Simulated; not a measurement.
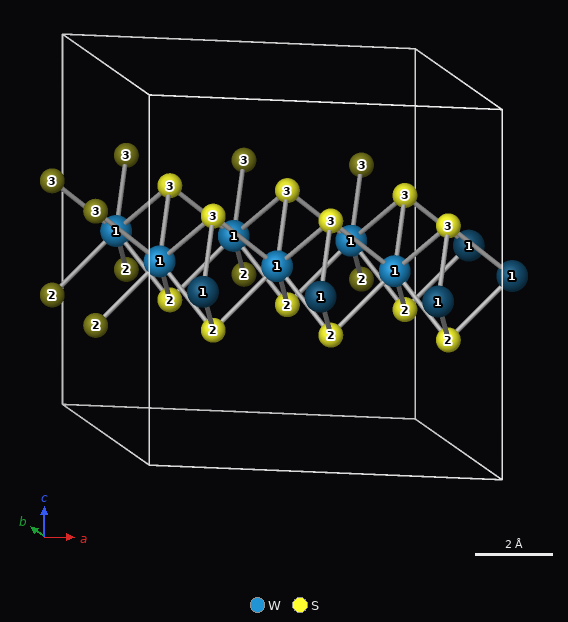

The structure as given in the input (ball-and-stick view of the 3 × 2 repeat of the cell, with the vacuum cut short, seen slightly off an axis; neighbours outside the cell are drawn fainter; atoms are numbered from 1 in the order of the input).

## Field-gradient calculation, with input and output: WS₂

WS₂ (P-6m2, 3 atoms in the cell), computed with DFT LDA, scalar-relativistic, plane waves, PAW, no spin polarisation.

The structure derives from a Materials Project entry. It belongs to a series of runs on one base structure; here: field gradients and polarisation. Figures and captions count atoms from 1; the log counts them from 0 in places.

## The input
```yaml
crystal:
  lattice:
    - [3.1253016909, 0.0, 0.0]
    - [-1.5626508455, 2.7065906589, 0.0]
    - [0.0, 0.0, 16.952830213]
  atoms:
    - { symbol: W, position: [0.3333333333, 0.6666666667, 0.0] }
    - { symbol: S, position: [0.6666666667, 0.3333333333, 0.9079479838] }
    - { symbol: S, position: [0.6666666667, 0.3333333333, 0.0920520162] }
basis:
  ecutwfc: 420
kpoints:
  mp_grid: { grid: [12, 12, 2] }
hamiltonian:
  xc: lda
scf:
  occupations: { method: fixed }
output:
  forces: true
  stress: true
  eigenvalues: true
  efg: {}
  polarization: {}
checkpoint:
  read: start.run
  write: ck
  compress: false
  write_wavefunctions: false
  write_every: 100000
```

Launched with:
```bash
dft run input.yaml --threads 1 --pin off --max-ram 3072MiB --backend cpu --events-out ev --progress --plain --runs-dir out
```

## What the program printed
```
W: output.efg is read without spin–orbit coupling, which moves field gradients at and beside such atoms by some per cent and up to a factor of two; PAW files take it under magnetization.noncollinear and magnetization.spin_orbit
Engine: dft, aarch64-unknown-linux-gnu
Pseudopotentials: kind: paw
Pseudopotential: W, paw, valence charge 14, recommended cutoff 420 eV (normal), W.paw
Pseudopotential: S, paw, valence charge 6, recommended cutoff 420 eV (normal), S.paw
Functional definition: SPW92
  exchange = slater_x
  correlation = pw_c
Crystal: 3 atoms, lattice volume = 143.403 Å³
Basis set: ecut = 420 eV, 2793 PW (Γ)
Bands: 17, of which v1, the nominal top of the filled ones, is band 13 counted from 1 (12 counted from 0)
Symmetry: 12 space group operations
Space group: P-6m2 (ITA 187), of the structure as read, at distance tolerance 5.2e-5 Å
k-points: 38 of 288 (time reversal used)
Non-local potential: W, projectors of the file, l = 0: 3, l = 1: 2, l = 2: 2, l = 3: 1
Non-local potential: S, projectors of the file, l = 0: 2, l = 1: 2, l = 2: 2
PAW form: soft (Blöchl's): semilocal exchange-correlation on the pseudo side does not see the compensation charge
PAW frozen core: W, regenerated for the run's functional, and the local potential with it (the file was generated under x = pbe(κ = 0.804, μ = 0.2195149727645171), c = pbe(β = 0.06672455060314922))
PAW frozen core: S, regenerated for the run's functional, and the local potential with it (the file was generated under x = pbe(κ = 0.804, μ = 0.2195149727645171), c = pbe(β = 0.06672455060314922))
PAW one-centre angular grid: W, 590 points (default); XC on 64 Gauss nodes
PAW one-centre angular grid: S, 110 points (default); XC on 64 Gauss nodes
Initial density: read from a saved state, or passed on in memory by an earlier SCF of this step, an earlier step, the calling program or the single point that the run made first
Initial wavefunctions: pseudopotential atomic-orbital guess
Functional: x = slater, c = lda
iter 1 solved again at ethr=2.98e-7 eV; its pass at ethr=3.10e-3 eV (dr2=7.76e-5 eV) is discarded
SCF iter   1: F=—  HF=-11871.583314 eV  |F-HF|=—  |Δ(HF+E_count)|=         —  Δρ=6.10e-7  dr2=3.14e-10  ethr=2.98e-7  ⟨swp⟩=4.2  Hψ=5774  notcnv=0  defer=76
eigensolver tolerance schedule: the retry pair's looser diagonalisation over-reported the residual by 246774.64 of it (diagonalisation noise at an unbounded share of the residual, at the tolerance the schedule requests for it); recorded, not acted on — ethr = c·dr2/N_el stays at c = 1.0e-1
preconditioner: auto → none  [insulator: Δε(μ)=1.987 eV  Ē_g=8.905 eV  n_scr=10 (ndim 8)  ℏωp=13.2 eV  f_vac=0.608  ε∞_Penn≈3.2]
SCF iter   2: F=-11871.583314 eV  HF=-11871.583314 eV  |F-HF|=1.36e-10  |Δ(HF+E_count)|=   6.88e-8  Δρ=4.11e-7  dr2=1.98e-10  ethr=1.21e-12  ⟨swp⟩=13.6  Hψ=5052  notcnv=0
SCF 1 converged in 2 iterations: F = -11871.583314 eV  dr2 = 1.98e-10
  greatest PAW one-centre occupation: 1.000 electrons in one spin orbital (limit 2), on the W atom at site 0 (counted from 0), in its partial waves of l = 0
NSCF: frozen V_eff on 41 k-points
NSCF: frozen V_eff on 57 k-points
SCF converged after 2 iterations
Free energy (F): -11871.583314 eV
Harris-Foulkes:  -11871.583314 eV  (|F-HF|=1.36e-10)
Internal energy: -11871.583314 eV  (E = F + TS)
E sigma→0 (E₀):  -11871.583314 eV
Fermi energy:    0.265674 eV
--- Per-component energies (eV) ---
  E_band       = -466.862383
  E_kinetic    = 669.987112
  E_local      = -12816.478436  (includes V_loc(G=0)·N_el)
  E_nonlocal   = 65.257132
  E_hartree    = 6086.405042
  E_xc         = -459.454049
  E_vxc        = -416.837341  (∫ρ·V_xc dr)
  E_paw        = -9447.479812  (= ΣΔE_a)
  E_vpaw       = -141.600380  (= ΣTr[D̂ρ^β])
  E_aug_tail   = -0.000067  (compensation charges beyond the density's cutoff)
  E_ewald      = 4029.590216
  E_core_change = 0.589548  (= ΣΔE_core)
  E_smearing   = -0.000000  (= −TS)
  E_closure    = -0.000000  (closes the sum)
  Σ components = -11871.583314   (vs F -11871.583314, Δ=0.00e0)
--- Forces (eV/Å), atoms counted from 1 ---
  atom   1  W      0.00000000     0.00000000     0.00000000
  atom   2  S      0.00000000     0.00000000    -0.00016070
  atom   3  S      0.00000000    -0.00000000     0.00016070
  max |Σ_I F_I| component: 2.78e-17 eV/Å
--- Stress (GPa, compression-positive) ---
        0.002131       0.000000       0.000000
        0.000000       0.002131       0.000000
        0.000000       0.000000       0.000142
  P = ⅓ Tr σ = 0.0015 GPa (0.015 kbar)
--- PAW observables at the nuclei: V_zz in 10²¹ V/m², potentials from the cell's mean, atoms counted from 1 ---
  atom   1  W  V_zz =   -17.761845   η = 0.0000   by run symmetry: allowed
            electrostatic potential = -14794.271595 V   contact ρ = none
  atom   2  S  V_zz =    -5.020891   η = 0.0000   by run symmetry: allowed
            electrostatic potential = -1626.705700 V   contact ρ = none
  atom   3  S  V_zz =    -5.020891   η = 0.0000   by run symmetry: allowed
            electrostatic potential = -1626.705700 V   contact ρ = none
--- Band table (eV; the first three rows and the last of 38) ---
  k-point 0: bands = ["-73.5386", "-37.8677", "-37.6455", "-37.6455", "-14.6707", "-12.9243", "-6.2773", "-2.6053", "-2.6053", "-1.9357", "-1.2916", "-1.2916", "0.1093", "3.3194", "3.3194", "3.5134", "3.5134"]
  k-point 1: bands = ["-73.5386", "-37.8677", "-37.6455", "-37.6455", "-14.6707", "-12.9243", "-6.2773", "-2.6053", "-2.6053", "-1.9356", "-1.2916", "-1.2916", "0.1093", "3.3194", "3.3194", "3.5134", "3.5134"]
  k-point 2: bands = ["-73.5371", "-37.8625", "-37.6738", "-37.6520", "-14.5460", "-12.8796", "-6.1307", "-2.9131", "-2.4811", "-2.3369", "-1.4849", "-1.0966", "0.0673", "3.1762", "3.2014", "3.3982", "3.5481"]
  k-point 37: bands = ["-73.5136", "-37.9518", "-37.9110", "-37.7805", "-11.9704", "-11.9373", "-5.7384", "-5.2439", "-4.3530", "-3.5967", "-3.0373", "-2.1129", "0.2657", "2.2527", "3.5614", "4.5052", "6.1541"]
--- Formal polarisation (Berry phase): one branch of a lattice of values; only differences between neighbouring runs are physical ---
  axis  mesh            electronic          ionic      p = total  spread (rad)  least overlap  resolved gap  δp at fixed H ≤   (phases in cycles; p mod 2; gap in eV; gap and δp judge the states as solved, not the mesh's step, its correction or the SCF's stop)
  b1    12×12×2         0.66666667    12.66666667    13.33333333      1.135106         0.9137        1.9871           1.4e-5
  b2    12×12×2        -0.66666667    13.33333333    12.66666667      1.135106         0.9137        1.9871           1.4e-5
  b3    12×12×2        -0.00000000     6.00000000     6.00000000      0.000000         0.9784        1.9871           2.6e-6
  quantum along a1:   0.04358783 e/Å² =    69.835396 µC/cm²
  quantum along a2:   0.04358783 e/Å² =    69.835396 µC/cm²
  quantum along a3:   0.23643702 e/Å² =   378.813863 µC/cm²
  P = (  0.15255739,   0.23907171,   0.70931105) e/Å² = (  244.423885,   383.035103,  1136.441589) µC/cm²  (mod the quanta)
```

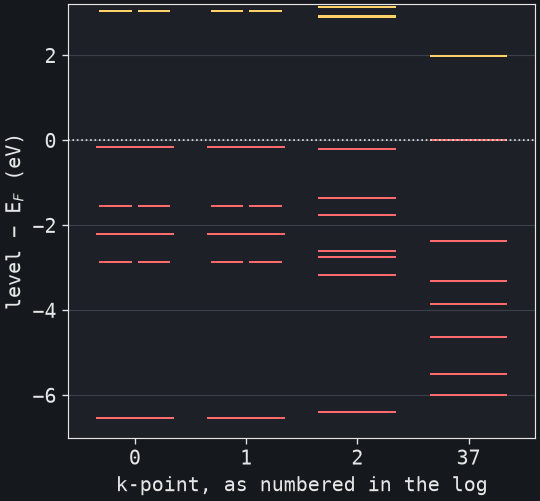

Kohn–Sham levels near the Fermi level (dotted) at the few k-points that the log prints; levels within 0.02 eV of each other stand side by side. Among these points the highest filled and lowest empty levels are 1.99 eV apart, which is the gap on the mesh.

## Key numbers

- outcome: converged
- space group (tolerance 0.01 Å): P-6m2 (187)
- electrons treated: 26
- free energy: −11871.5833 eV
- Fermi energy: 0.266 eV
- gap on the k-point mesh: 1.99 eV
- pressure: 0.00 GPa
- field gradient V_zz (10²¹ V/m²): W −17.76, S −5.02, S −5.02
- largest force (length of the vector): under 0.001 eV/Å
- hardware: 1 thread of Arm Neoverse V2, 24 GiB of memory available, shared host
- wall time: 24 s
- peak memory: 0.49 GiB

Warnings of the run: the field gradients leave out spin–orbit coupling. Spin–orbit coupling is left out, which matters for W.
